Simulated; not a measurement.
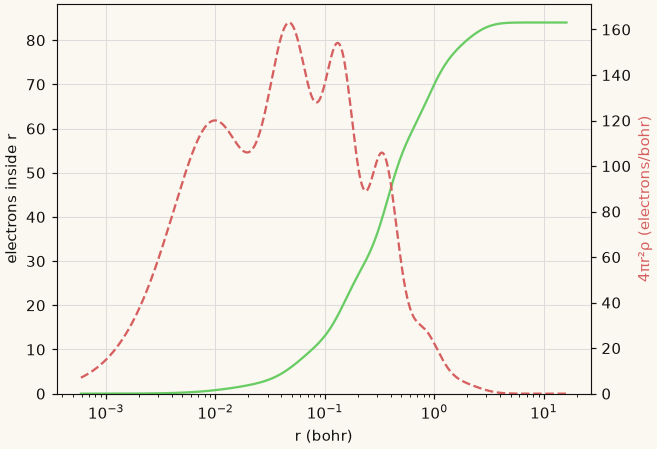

System: At⁺ (Z = 85, 84 electrons), configuration [Xe] 4f14 5d10 6s2 6p4 (high spin). Level of theory: scalar-relativistic Kohn-Sham, PBE, spin-polarised, spherical densities, point nucleus. Computed with the in-house radial solver.

```
Z 85
configuration [Hg] 6p4 7s0 5f0 6d0 7p0
relativity scalar-relativistic
functional pbe,pbe
spin polarised
nucleus point
c 137.035999084
```

The run was one of a batch (task.json lists them), launched with:
```bash
python run_ks.py task.json out
```

The plot shows the number of electrons inside radius r (solid) and the radial density 4πr²ρ (dashed).

Q: Describe it and give its main numbers.

Answer: The count levels off at 84 electrons. Half of them lie within 0.356 bohr, 90 % within 1.36 bohr and 99 % within 3.18 bohr. The radial density has minima at 0.0195, 0.0837 and 0.237 bohr, where the count stands at 1.9, 10.9 and 30.1; these part the shells that the density resolves.

Time and hardware: the run behind this took 0.61 s of wall time on one thread (processor not recorded).
